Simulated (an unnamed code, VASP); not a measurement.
**SnSe in two plane-wave programs**

Wanted: the spread between two codes on one cell, functional and k mesh.

Main program and level: unnamed code; plane waves, with VASP 6.6.1 beside it; relaxation of cell and atoms at PBE with D4.

### 1. The starting structure

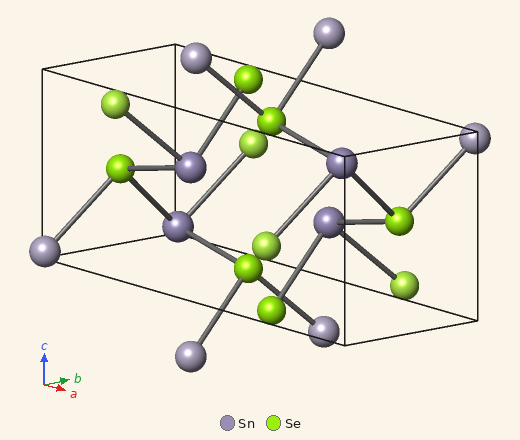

The starting structure, seen from a free direction (tin purple, selenium green). Some periodic images of atoms are drawn too.

### 2. VASP: relaxation of cell and atoms, PBE with D4

The relaxed volume is the usual yardstick between codes: its relative difference is about their pressure difference at one cell divided by the bulk modulus.

Lines of VASP's logs that name or quote its potential files are left out.

The input, INCAR:

```
SYSTEM = SnSe
PREC = Accurate
ENCUT = 520
EDIFF = 1E-06
NELM = 100
ISMEAR = -1
SIGMA = 0.05
LREAL = .FALSE.
ALGO = Normal
GGA = PE
IVDW = 13
NBANDS = 49
LORBIT = 11
LWAVE = .FALSE.
LCHARG = .FALSE.
KPAR = 4
NCORE = 2
IBRION = 2
NSW = 60
ISIF = 3
EDIFFG = -0.01
```

The input, POSCAR:

```
SnSe
1.0
   11.6644585000      0.0000000000      0.0000000000
    0.0000000000      4.1262509500      0.0000000000
    0.0000000000      0.0000000000      4.7009074500
Sn Se
4 4
Direct
    0.6187868500      0.7500000000      0.3765543000
    0.8812131500      0.2500000000      0.8765543000
    0.3812131500      0.2500000000      0.6234457000
    0.1187868500      0.7500000000      0.1234457000
    0.1485530300      0.2500000000      0.5091818000
    0.6485530300      0.2500000000      0.9908182000
    0.3514469700      0.7500000000      0.0091818000
    0.8514469700      0.7500000000      0.4908182000
```

The input, KPOINTS:

```
Automatic mesh
0
Gamma
2 6 5
0 0 0
```

The projector-augmented-wave data sets are Sn_d and Se (PBE family, release 64).

Command:

```sh
$ mpirun -np 8 vasp_std
```

Numbers of over 12 decimals in the logs are rounded to 6 here.

Output:

```text
[banner, memory and clock lines left out]
running    8 mpi-ranks, on    1 nodes
 distrk:  each k-point on    2 cores,    4 groups
 distr:  one band on    2 cores,    1 groups

 POSCAR found type information on POSCAR SnSe
 POSCAR found :  2 types and       8 ions
 LDA part: xc-table for (Slater+PW92), standard interpolation
 POSCAR, INCAR and KPOINTS ok, starting setup
 FFT: planning ... GRIDC
 FFT: planning ... GRID_SOFT
 FFT: planning ... GRID
 WAVECAR not read
 entering main loop
       N       E                     dE             d eps       ncg     rms          rms(c)
DAV:   1     0.871103739055E+03    0.87110E+03   -0.36800E+04  2522   0.206E+03
DAV:   2     0.117991462261E+03   -0.75311E+03   -0.73010E+03  2360   0.599E+02
DAV:   3    -0.235997698998E+02   -0.14159E+03   -0.13544E+03  2819   0.205E+02
DAV:   4    -0.332623513877E+02   -0.96626E+01   -0.95251E+01  2770   0.542E+01
DAV:   5    -0.335857374990E+02   -0.32339E+00   -0.32260E+00  2745   0.107E+01    0.644E+00
DAV:   6    -0.328241116044E+02    0.76163E+00   -0.14075E+00  3257   0.580E+00    0.402E+00
DAV:   7    -0.328193196281E+02    0.47920E-02   -0.60232E-01  3065   0.267E+00    0.157E+00
DAV:   8    -0.328172720753E+02    0.20476E-02   -0.58032E-02  3080   0.155E+00    0.352E-01
DAV:   9    -0.328176554499E+02   -0.38337E-03   -0.87641E-03  2948   0.611E-01    0.116E-01
DAV:  10    -0.328178131372E+02   -0.15769E-03   -0.96295E-04  2870   0.152E-01    0.598E-02
DAV:  11    -0.328178969002E+02   -0.83763E-04   -0.26626E-04  3175   0.884E-02    0.208E-02
DAV:  12    -0.328178834740E+02    0.13426E-04   -0.39181E-05  2962   0.333E-02    0.697E-03
DAV:  13    -0.328178847502E+02   -0.12762E-05   -0.68608E-06  2218   0.107E-02    0.193E-03
DAV:  14    -0.328178847963E+02   -0.46111E-07   -0.42556E-07  1533   0.524E-03
   1 F= -.36107857E+02 E0= -.36107845E+02  d E =-.361079E+02
[... from here on, the cycles between the ionic steps are left out ...]
   2 F= -.36118332E+02 E0= -.36118316E+02  d E =-.104748E-01
   3 F= -.36123828E+02 E0= -.36123806E+02  d E =-.159704E-01
   4 F= -.36127539E+02 E0= -.36127517E+02  d E =-.371169E-02
  16 F= -.36161881E+02 E0= -.36161850E+02  d E =-.465590E-03
  17 F= -.36162570E+02 E0= -.36162538E+02  d E =-.115483E-02
  18 F= -.36162900E+02 E0= -.36162867E+02  d E =-.330439E-03
  19 F= -.36163060E+02 E0= -.36163025E+02  d E =-.490318E-03
  20 F= -.36163061E+02 E0= -.36163026E+02  d E =-.491613E-03
  21 F= -.36163236E+02 E0= -.36163200E+02  d E =-.174194E-03
  22 F= -.36163386E+02 E0= -.36163349E+02  d E =-.324531E-03
  23 F= -.36163505E+02 E0= -.36163466E+02  d E =-.443672E-03
  24 F= -.36163565E+02 E0= -.36163526E+02  d E =-.595257E-04
  25 F= -.36163591E+02 E0= -.36163552E+02  d E =-.860769E-04
  26 F= -.36163622E+02 E0= -.36163583E+02  d E =-.309724E-04
 trial-energy change:   -0.000031  1 .order   -0.000039   -0.000046   -0.000033
 step:   0.7067(harm=  0.7067)  dis= 0.00131  next Energy=   -36.163673 (dE=-0.821E-04)
 bond charge predicted
       N       E                     dE             d eps       ncg     rms          rms(c)
DAV:   1    -0.328422201658E+02   -0.90950E-04   -0.26098E-02  3177   0.827E-01    0.860E-02
DAV:   2    -0.328420394799E+02    0.18069E-03   -0.68486E-04  2922   0.259E-01    0.449E-02
DAV:   3    -0.328419676711E+02    0.71809E-04   -0.24300E-04  3041   0.133E-01    0.120E-02
DAV:   4    -0.328419714606E+02   -0.37894E-05   -0.49221E-05  2635   0.603E-02    0.631E-03
DAV:   5    -0.328419719602E+02   -0.49961E-06   -0.14157E-06  1524   0.108E-02
  27 F= -.36163672E+02 E0= -.36163633E+02  d E =-.809410E-04
 curvature:  -0.82 expect dE=-0.392E-04 dE for cont linesearch -0.149E-06
 trial: gam= 0.40004 g(F)=  0.252E-04 g(S)=  0.227E-04 ort = 0.989E-05 (trialstep = 0.298E+00)
 search vector abs. value=  0.142E-03
 reached required accuracy - stopping structural energy minimisation
```

OUTCAR, selected parts (step 2):

```text
ion  position               nearest neighbor table
   1  0.619  0.750  0.377-   8 2.77   6 2.77   6 2.77   3 3.64   3 3.64
   2  0.881  0.250  0.877-   6 2.77   8 2.77   8 2.77   4 3.64   4 3.64
   3  0.381  0.250  0.623-   5 2.77   7 2.77   7 2.77   1 3.64   1 3.64
   4  0.119  0.750  0.123-   7 2.77   5 2.77   5 2.77   2 3.64   2 3.64
   5  0.149  0.250  0.509-   3 2.77   4 2.77   4 2.77
   6  0.649  0.250  0.991-   2 2.77   1 2.77   1 2.77
   7  0.351  0.750  0.009-   4 2.77   3 2.77   3 2.77
   8  0.851  0.750  0.491-   1 2.77   2 2.77   2 2.77

  LATTYP: Found a simple orthorhombic cell.
 ALAT       =     4.1262509500
 B/A-ratio  =     1.1392684320
 C/A-ratio  =     2.8268902307

 Subroutine GETGRP returns: Found  8 space group operations
 (whereof  2 operations were pure point group operations)

The static configuration has the point symmetry S_2 .
 The point group associated with its full space group is D_2h.

 Found     24 irreducible k-points:

   k-points           NKPTS =     24   k-points in BZ     NKDIM =     24   number of bands    NBANDS=     49

   dimension x,y,z NGX =    90 NGY =   32 NGZ =   36
   dimension x,y,z NGXF=   180 NGYF=   64 NGZF=   72

   ENCUT  =  520.0 eV  38.22 Ry    6.18 a.u.  21.69  7.67  8.74*2*pi/ulx,y,z

   NELECT =      80.0000    total number of electrons

 k-points in reciprocal lattice and weights: Automatic mesh
   0.00000000  0.00000000  0.00000000       0.017
   0.50000000  0.00000000  0.00000000       0.017
   0.00000000  0.16666667  0.00000000       0.033
   0.50000000  0.16666667  0.00000000       0.033
   0.00000000  0.33333333  0.00000000       0.033
   0.50000000  0.33333333  0.00000000       0.033
   0.00000000  0.50000000  0.00000000       0.017
   0.50000000  0.50000000  0.00000000       0.017
   0.00000000  0.00000000  0.20000000       0.033
[...]
0.00000000  0.50000000  0.40000000       0.033
   0.50000000  0.50000000  0.40000000       0.033

 average (electrostatic) potential at core
       1-101.9376       2-101.9376       3-101.9376       4-101.9376       5 -53.0653
       6 -53.0653       7 -53.0653       8 -53.0653

 E-fermi :   5.2931

 k-point     1 :       0.0000    0.0000    0.0000
  band No.  band energies     occupation
    ...
     36       3.1425      2.00000
     37       3.3978      2.00000
     38       3.7806      2.00000
     39       4.2871      2.00000
     40       4.4607      2.00000
     41       5.7835      0.00011
     42       7.8044      0.00000
     43       7.8940      0.00000
     44       7.9576      0.00000
     45       8.2435      0.00000
    ...

 k-point     2 :       0.5000    0.0000    0.0000
  band No.  band energies     occupation
    ...
     36       2.9811      2.00000
     37       3.1637      2.00000
     38       3.1637      2.00000
     39       4.4329      2.00000
     40       4.4329      2.00000
     41       7.4776      0.00000
     42       7.4776      0.00000
     43       7.6339      0.00000
     44       7.6339      0.00000
     45       8.7082      0.00000
    ...

 k-point     3 :       0.0000    0.1667    0.0000
  band No.  band energies     occupation
    ...
     36       3.2346      2.00000
     37       3.4166      2.00000
     38       4.1973      2.00000
     39       4.3034      2.00000
     40       4.3232      2.00000
     41       5.9429      0.00000
     42       7.0453      0.00000
     43       7.7262      0.00000
     44       8.1112      0.00000
     45       8.1887      0.00000
    ...

  DFT-D4 for vdW energy calculation

  Edisp (eV):   -3.32170

  Total       0.02323     0.02660     0.05014     0.00000     0.00000     0.00000
  in kB       0.16663     0.19080     0.35968     0.00000     0.00000     0.00000
  external pressure =        0.24 kB  Pullay stress =        0.00 kB

  energy-cutoff  :      520.00
  volume of cell :      223.34
      direct lattice vectors                 reciprocal lattice vectors
    11.776723712  0.000000000  0.000000000     0.084913260  0.000000000  0.000000000
     0.000000000  4.194416065  0.000000000     0.000000000  0.238412209 -0.000000000
     0.000000000  0.000000000  4.521376190     0.000000000 -0.000000000  0.221171599

 POSITION                                       TOTAL-FORCE (eV/Angst)
 -----------------------------------------------------------------------------------
      7.34502      3.14581      1.73614        -0.001078     -0.000000     -0.005845
     10.32007      1.04860      3.99683         0.001078     -0.000000     -0.005845
      4.43171      1.04860      2.78523         0.001078      0.000000      0.005845
      1.45665      3.14581      0.52454        -0.001078      0.000000      0.005845
      1.69498      1.04860      2.37796        -0.005316     -0.000000     -0.008183
      7.58334      1.04860      4.40411        -0.005316      0.000000      0.008183
      4.19338      3.14581      0.11727         0.005316     -0.000000     -0.008183
     10.08175      3.14581      2.14342         0.005316      0.000000      0.008183
 -----------------------------------------------------------------------------------
    total drift:                               -0.000000      0.000000     -0.000000

  FREE ENERGIE OF THE ION-ELECTRON SYSTEM (eV)
  ---------------------------------------------------
  free  energy   TOTEN  =       -36.1636720603 eV

  energy  without entropy=      -36.1635940783  energy(sigma->0) =      -36.16363307

 reached required accuracy - stopping structural energy minimisation

 total charge
# of ion       s       p       d       tot
------------------------------------------
    1        1.351   0.737   9.990  12.078
    2        1.351   0.737   9.990  12.078
    3        1.351   0.737   9.990  12.078
    4        1.351   0.737   9.990  12.078
    5        1.472   2.321   0.023   3.816
    6        1.472   2.321   0.023   3.816
    7        1.472   2.321   0.023   3.816
    8        1.472   2.321   0.023   3.816
--------------------------------------------------
tot         11.292  12.232  40.051  63.575

[... 3 further parts left out ...]
```

CONTCAR:

```
SnSe
   1.00000000000000
    11.7767237122413455    0.0000000000000000    0.0000000000000000
     0.0000000000000000    4.1944160651672293    0.0000000000000000
     0.0000000000000000    0.0000000000000000    4.5213761898114662
  Sn              Se
     4     4
Direct
     0.6236891821662590    0.7500000000000000    0.3839858667135603
     0.8763108178337410    0.2500000000000000    0.8839858667135605
     0.3763108178337408    0.2500000000000000    0.6160141332864395
     0.1236891821662591    0.7500000000000000    0.1160141332864397
     0.1439261243272396    0.2500000000000000    0.5259363427606951
     0.6439261243272395    0.2500000000000000    0.9740636572393049
     0.3560738756727606    0.7500000000000000    0.0259363427606951
     0.8560738756727605    0.7500000000000000    0.4740636572393049
```

(Part 1 of 2 ends here.)

[Lines on the potential files, build, host, timing and source positions are cut from VASP's logs without a mark.]

[Logs are printed without paths, hosts, clocks, repeated set-up lines and the standing remarks that a program may print on its own settings, such as how far it seeks lower states.]

[Hosts, paths, dates, database ids (printed as entryN), source tags and the programs' standing remarks are cut or masked in the printed files.]
